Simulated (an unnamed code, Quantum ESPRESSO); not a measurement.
## KBr (Pm-3m): Raman and infrared activity

Wanted: vibrational spectra of KBr (Pm-3m) from linear and non-linear response.

Calculated with Quantum ESPRESSO 8.0 development, patched; DFT LDA, scalar-relativistic, plane waves, PseudoDojo norm-conserving pseudopotentials.

### 1. The starting structure

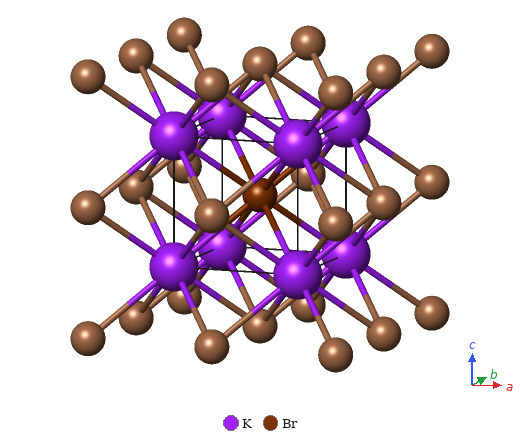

The starting structure, seen slightly off an axis (potassium purple, bromine brown). Some periodic images of atoms are drawn too.

### 2. A first look

Before anything dear is run, a loose run with smearing shows whether this is a metal and how far the cell is from rest.

probe.in reads:

```
&CONTROL
  calculation = 'scf'
  prefix      = 'x'
  outdir      = './tmp'
  pseudo_dir  = './pseudo'
  tprnfor     = .true.
  tstress     = .true.
  verbosity   = 'high'
/
&SYSTEM
  ibrav       = 1
  celldm(1)   = 7.6411057
  nat         = 2
  ntyp        = 2
  ecutwfc     = 72.0
  occupations = 'smearing'
  smearing    = 'gaussian'
  degauss     = 0.01
/
&ELECTRONS
  conv_thr         = 1.0d-07
  mixing_beta      = 0.7
  electron_maxstep = 100
/
ATOMIC_SPECIES
 K      39.0983  K.upf
 Br     79.9040  Br.upf
ATOMIC_POSITIONS crystal
 K      0.000000000   0.000000000   0.000000000
 Br     0.500000000   0.500000000   0.500000000
K_POINTS automatic
 4 4 4 0 0 0
```

On the command line:

```console
OMP_NUM_THREADS=1 mpirun -n 2 pw.x -nk 2 -in probe.in > probe.out
```

The program printed:

```text
[banners, grids, parts of the stress and lines that vanish by symmetry left out]
Program PWSCF v.8.0dev
     bravais-lattice index     =            1
     lattice parameter (alat)  =       7.6411  a.u.
[...]
kinetic-energy cutoff     =      72.0000  Ry
     charge density cutoff     =     288.0000  Ry
     scf convergence threshold =      1.0E-07
[...]
Exchange-correlation= SLA-PW-NOGX-NOGC
                           (   1   4   0   0   0   0   0)
[...]
48 Sym. Ops., with inversion, found
[...]
(     0          1          0      )
                  (     0          0          1      )
[...]
(  0.0000000  1.0000000  0.0000000 )
                  (  0.0000000  0.0000000  1.0000000 )
[...]
(     0         -1          0      )
                  (     0          0          1      )
[...]
(     1          0          0      )
[...]
( -1.0000000  0.0000000  0.0000000 )
                  (  0.0000000  1.0000000  0.0000000 )
[...]
number of k points=    10  Gaussian smearing, width (Ry)=  0.0100
[...]
c_bands:  1 eigenvalues not converged
[...]
c_bands:  1 eigenvalues not converged
[...]
End of self-consistent calculation
[...]
the Fermi energy is     3.0843 ev
!    total energy              =     -91.65473732 Ry
[...]
convergence has been achieved in   6 iterations
[...]
atom    1 type  1   force =     0.00000000    0.00000000    0.00000000
     atom    2 type  2   force =     0.00000000    0.00000000    0.00000000
[...]
Total force =     0.000000     Total SCF correction =     0.000000
[...]
total   stress  (Ry/bohr**3)                   (kbar)     P=      -26.19
[...]
XML data file, charge density, pseudopotentials, collected wavefunctions

   JOB DONE.
```

Wall time 4 s (2 MPI ranks of Intel Xeon Platinum 8488C (Sapphire Rapids), shared host).

This step gave:

```yaml
volume_per_atom: 33.06 Å³
pressure: -2.619 GPa
gap_on_the_k_mesh: 3.468 eV
```

A gap of 3.5 eV opens on this mesh, so the crystal is taken as an insulator; the start stands at -2.6 GPa.

### 3. Relaxation

The relaxation runs at a cutoff a fifth above that of the response, since stress converges more slowly with the basis than frequencies do. Forces and stress are brought to rest with tight thresholds.

relax.in reads:

```
&CONTROL
  calculation   = 'vc-relax'
  prefix        = 'x'
  outdir        = './tmp'
  pseudo_dir    = './pseudo'
  tprnfor       = .true.
  tstress       = .true.
  forc_conv_thr = 2.0d-05
  etot_conv_thr = 1.0d-07
  nstep         = 40
/
&SYSTEM
  ibrav       = 1
  celldm(1)   = 7.6411057
  nat         = 2
  ntyp        = 2
  ecutwfc     = 86
  occupations = 'fixed'
  nbnd        = 10
/
&ELECTRONS
  conv_thr         = 1.0d-11
  mixing_beta      = 0.7
  electron_maxstep = 100
/
&IONS
/
&CELL
  press_conv_thr = 0.2
/
ATOMIC_SPECIES
 K      39.0983  K.upf
 Br     79.9040  Br.upf
ATOMIC_POSITIONS crystal
 K      0.000000000   0.000000000   0.000000000
 Br     0.500000000   0.500000000   0.500000000
K_POINTS automatic
 6 6 6 0 0 0
```

On the command line:

```console
OMP_NUM_THREADS=1 mpirun -n 2 pw.x -nk 2 -in relax.in > relax.out
```

The program printed:

```text
[banners, grids, parts of the stress and lines that vanish by symmetry left out]
[banner, memory and clock lines left out]
Program PWSCF v.8.0dev

[...]
kinetic-energy cutoff     =      86.0000  Ry
     charge density cutoff     =     344.0000  Ry
     scf convergence threshold =      1.0E-11
[...]
energy convergence thresh.=      1.0E-07
     force convergence thresh. =      2.0E-05
     press convergence thresh. =      2.0E-01
     Exchange-correlation= SLA-PW-NOGX-NOGC
                           (   1   4   0   0   0   0   0)
[...]
48 Sym. Ops., with inversion, found
[...]
number of k points=    20
[...]
c_bands:  1 eigenvalues not converged
[...]
End of self-consistent calculation
[...]
highest occupied, lowest unoccupied level (ev):     2.0599    5.5333
!    total energy              =     -91.65510846 Ry
[...]
convergence has been achieved in   9 iterations
[...]
atom    1 type  1   force =     0.00000000    0.00000000    0.00000000
     atom    2 type  2   force =     0.00000000    0.00000000    0.00000000
     Total force =     0.000000     Total SCF correction =     0.000000
[...]
total   stress  (Ry/bohr**3)                   (kbar)     P=      -26.55
[...]
number of bfgs steps    =   0
[...]
CELL_PARAMETERS (alat=  7.64110570)
[...]
ATOMIC_POSITIONS (crystal)
K                0.0000000000        0.0000000000        0.0000000000
Br               0.5000000000        0.5000000000        0.5000000000
[...]
New effective cutoffs (rho, wfc):  345.93   86.77
[...]
c_bands: 1 eigenvalues not converged on the other pools
[...]
End of self-consistent calculation
[...]
highest occupied, lowest unoccupied level (ev):     2.1688    5.6817
!    total energy              =     -91.65616602 Ry
[...]
convergence has been achieved in   7 iterations
[...]
atom    1 type  1   force =     0.00000000    0.00000000    0.00000000
     atom    2 type  2   force =     0.00000000    0.00000000    0.00000000
     Total force =     0.000000     Total SCF correction =     0.000000
[...]
total   stress  (Ry/bohr**3)                   (kbar)     P=      -25.19
[...]
number of bfgs steps    =   1
[...]
WARNING: bfgs curvature condition failed, Theta= 0.851
[...]
CELL_PARAMETERS (alat=  7.64110570)
[...]
ATOMIC_POSITIONS (crystal)
K                0.0000000000        0.0000000000        0.0000000000
Br               0.5000000000        0.5000000000        0.5000000000
[...]
New effective cutoffs (rho, wfc):  350.68   87.96
[...]
End of self-consistent calculation
[...]
highest occupied, lowest unoccupied level (ev):     2.3368    5.9113
!    total energy              =     -91.65762568 Ry
[...]
convergence has been achieved in   9 iterations
[...]
atom    1 type  1   force =     0.00000000    0.00000000    0.00000000
     atom    2 type  2   force =     0.00000000    0.00000000    0.00000000
     Total force =     0.000000     Total SCF correction =     0.000000
[...]
total   stress  (Ry/bohr**3)                   (kbar)     P=      -22.92
[...]
number of bfgs steps    =   2
[...]
CELL_PARAMETERS (alat=  7.64110570)
[...]
ATOMIC_POSITIONS (crystal)
[...]
highest occupied, lowest unoccupied level (ev):     3.6405    7.7235
!    total energy              =     -91.66227046 Ry
[...]
convergence has been achieved in   7 iterations
[...]
atom    1 type  1   force =     0.00000000    0.00000000    0.00000000
     atom    2 type  2   force =     0.00000000    0.00000000    0.00000000
     Total force =     0.000000     Total SCF correction =     0.000000
[...]
total   stress  (Ry/bohr**3)                   (kbar)     P=        3.06
[...]
number of bfgs steps    =   5
[...]
New effective cutoffs (rho, wfc):  382.30   95.89
[...]
highest occupied, lowest unoccupied level (ev):     3.5065    7.5347
!    total energy              =     -91.66231734 Ry
[...]
convergence has been achieved in   8 iterations
[...]
atom    1 type  1   force =     0.00000000    0.00000000    0.00000000
     atom    2 type  2   force =     0.00000000    0.00000000    0.00000000
     Total force =     0.000000     Total SCF correction =     0.000000
[...]
total   stress  (Ry/bohr**3)                   (kbar)     P=       -0.32
[...]
number of bfgs steps    =   6
[...]
New effective cutoffs (rho, wfc):  382.63   95.97
[...]
highest occupied, lowest unoccupied level (ev):     3.5192    7.5526
!    total energy              =     -91.66231789 Ry
[...]
convergence has been achieved in   5 iterations
[...]
atom    1 type  1   force =     0.00000000    0.00000000    0.00000000
     atom    2 type  2   force =     0.00000000    0.00000000    0.00000000
     Total force =     0.000000     Total SCF correction =     0.000000
[...]
total   stress  (Ry/bohr**3)                   (kbar)     P=       -0.01
[...]
number of bfgs steps    =   7
[...]
small trust_radius: resetting bfgs history
[...]
CELL_PARAMETERS (alat=  7.64110570)
[...]
ATOMIC_POSITIONS (crystal)
[...]
New effective cutoffs (rho, wfc):  382.63   95.97
[...]
End of self-consistent calculation
[...]
highest occupied, lowest unoccupied level (ev):     3.5192    7.5526
!    total energy              =     -91.66231789 Ry
[...]
convergence has been achieved in   2 iterations
[...]
atom    1 type  1   force =     0.00000000    0.00000000    0.00000000
     atom    2 type  2   force =     0.00000000    0.00000000    0.00000000
     Total force =     0.000000     Total SCF correction =     0.000000
[...]
total   stress  (Ry/bohr**3)                   (kbar)     P=       -0.01
[...]
bfgs converged in   9 scf cycles and   8 bfgs steps
[...]
End of BFGS Geometry Optimization
     Final enthalpy           =     -91.6623178877 Ry
     File ./tmp/x.bfgs deleted, as requested
[...]
CELL_PARAMETERS (alat=  7.64110570)
[...]
ATOMIC_POSITIONS (crystal)
K                0.0000000000        0.0000000000        0.0000000000
Br               0.5000000000        0.5000000000        0.5000000000
[...]
Final scf calculation at the relaxed structure.
[...]
kinetic-energy cutoff     =      86.0000  Ry
     charge density cutoff     =     344.0000  Ry
     scf convergence threshold =      1.0E-13
[...]
press convergence thresh. =      2.0E-01
     Exchange-correlation= SLA-PW-NOGX-NOGC
                           (   1   4   0   0   0   0   0)
[...]
48 Sym. Ops., with inversion, found
[...]
number of k points=    20
[...]
End of self-consistent calculation
[...]
highest occupied, lowest unoccupied level (ev):     3.5192    7.5526
!    total energy              =     -91.66231060 Ry
[...]
convergence has been achieved in  10 iterations
[...]
atom    1 type  1   force =     0.00000000    0.00000000    0.00000000
     atom    2 type  2   force =     0.00000000    0.00000000    0.00000000
     Total force =     0.000000     Total SCF correction =     0.000000
[...]
total   stress  (Ry/bohr**3)                   (kbar)     P=       -0.01
[...]
XML data file, charge density, pseudopotentials, collected wavefunctions
```

Run time: 53 s. Hardware: 2 MPI ranks; 1.8 min of CPU time.

Step by step:

| step | energy less that of the first step (eV) | largest force (eV/Å) | pressure (GPa) | volume (Å³) |
| --- | --- | --- | --- | --- |
| 1 | 0.0000 | 0.0000 | -2.66 | 66.11 |
| 2 | -0.0144 | 0.0000 | -2.52 | 65.22 |
| 3 | -0.0342 | 0.0000 | -2.29 | 63.90 |
| 4 | -0.0598 | 0.0000 | -1.89 | 61.95 |
| 5 | -0.0869 | 0.0000 | -1.12 | 59.10 |
| 6 | -0.0974 | 0.0000 | 0.31 | 55.38 |
| 7 | -0.0981 | 0.0000 | -0.03 | 56.14 |
| 8 | -0.0981 | 0.0000 | 0.00 | 56.07 |
| 9 | -0.0981 | 0.0000 | 0.00 | 56.06 |
| 10 | -0.0980 | 0.0000 | 0.00 | 56.06 |

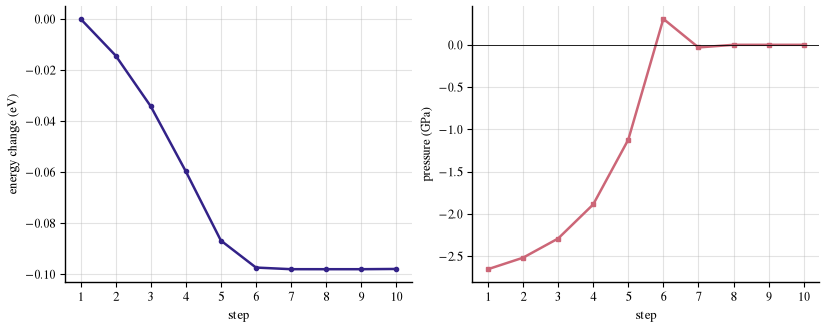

Energy and pressure along the relaxation.

```
conventional cell, symmetrised  before  after   change
                         a (Å)   4.043  3.827   -5.3 %
                         b (Å)   4.043  3.827   -5.3 %
                         c (Å)   4.043  3.827   -5.3 %
              volume (Å³/atom)   33.06  28.03  -15.2 %
```

Final coordinates:

```cif
data_structure
_symmetry_space_group_name_H-M 'P 1'
_symmetry_Int_Tables_number 1
_cell_length_a 3.8273
_cell_length_b 3.8273
_cell_length_c 3.8273
_cell_angle_alpha 90.000
_cell_angle_beta 90.000
_cell_angle_gamma 90.000
_cell_volume 56.06
loop_
_atom_site_label
_atom_site_type_symbol
_atom_site_fract_x
_atom_site_fract_y
_atom_site_fract_z
_atom_site_occupancy
K1 K 0.00000 0.00000 0.00000 1
Br2 Br 0.50000 0.50000 0.50000 1
```

The last row of the table of steps is pw.x's closing run on a basis chosen anew for the final cell, so its energy can jump.

This step gave:

```yaml
volume_per_atom: 28.03 Å³
pressure: -0.001 GPa
gap_on_the_k_mesh: 4.033 eV
```

The volume changes by -15.2 % from the cell with which this run began.

### 4. Ground state

The response is built on this ground state, so it is converged far tighter than an energy would need. With a gap, occupations are fixed, which also allows the response to an electric field.

scf.in reads:

```
&CONTROL
  calculation = 'scf'
  prefix      = 'x'
  outdir      = './tmp'
  pseudo_dir  = './pseudo'
  tprnfor     = .true.
  tstress     = .true.
/
&SYSTEM
  ibrav       = 1
  celldm(1)   = 7.23262398
  nat         = 2
  ntyp        = 2
  ecutwfc     = 72.0
  occupations = 'fixed'
  nbnd        = 10
/
&ELECTRONS
  conv_thr         = 1.0d-12
  mixing_beta      = 0.7
  electron_maxstep = 100
/
ATOMIC_SPECIES
 K      39.0983  K.upf
 Br     79.9040  Br.upf
ATOMIC_POSITIONS crystal
 K      0.000000000   0.000000000   0.000000000
 Br     0.500000000   0.500000000   0.500000000
K_POINTS automatic
 6 6 6 0 0 0
```

On the command line:

```console
OMP_NUM_THREADS=1 mpirun -n 2 pw.x -nk 2 -in scf.in > scf.out
```

The program printed:

```text
[banners, grids, parts of the stress and lines that vanish by symmetry left out]
[banner, memory and clock lines left out]
Program PWSCF v.8.0dev

[...]
kinetic-energy cutoff     =      72.0000  Ry
     charge density cutoff     =     288.0000  Ry
     scf convergence threshold =      1.0E-12
[...]
Exchange-correlation= SLA-PW-NOGX-NOGC
                           (   1   4   0   0   0   0   0)
[...]
48 Sym. Ops., with inversion, found
[...]
number of k points=    20
[...]
End of self-consistent calculation
[...]
highest occupied, lowest unoccupied level (ev):     3.5192    7.5526
!    total energy              =     -91.66229505 Ry
[...]
convergence has been achieved in  10 iterations
[...]
atom    1 type  1   force =     0.00000000    0.00000000    0.00000000
     atom    2 type  2   force =     0.00000000    0.00000000    0.00000000
     Total force =     0.000000     Total SCF correction =     0.000000
[...]
total   stress  (Ry/bohr**3)                   (kbar)     P=       -0.06
[...]
XML data file, charge density, pseudopotentials, collected wavefunctions
```

Wall time 6.4 s (2 MPI ranks); 12 s of CPU time.

This step gave:

| Quantity | Value |
| --- | --- |
| pressure | -0.006000 GPa |

The cell stands at -0.0060 GPa, close enough for phonons.

(Part 1 of 3 ends here.)

[Host names and launcher messages were left out of these logs when they were recorded.]

[Logs are printed without paths, hosts, clocks, repeated set-up lines and the standing remarks that a program may print on its own settings, such as how far it seeks lower states.]

[Hosts, paths, dates, database ids (printed as entryN), source tags and the programs' standing remarks are cut or masked in the printed files.]
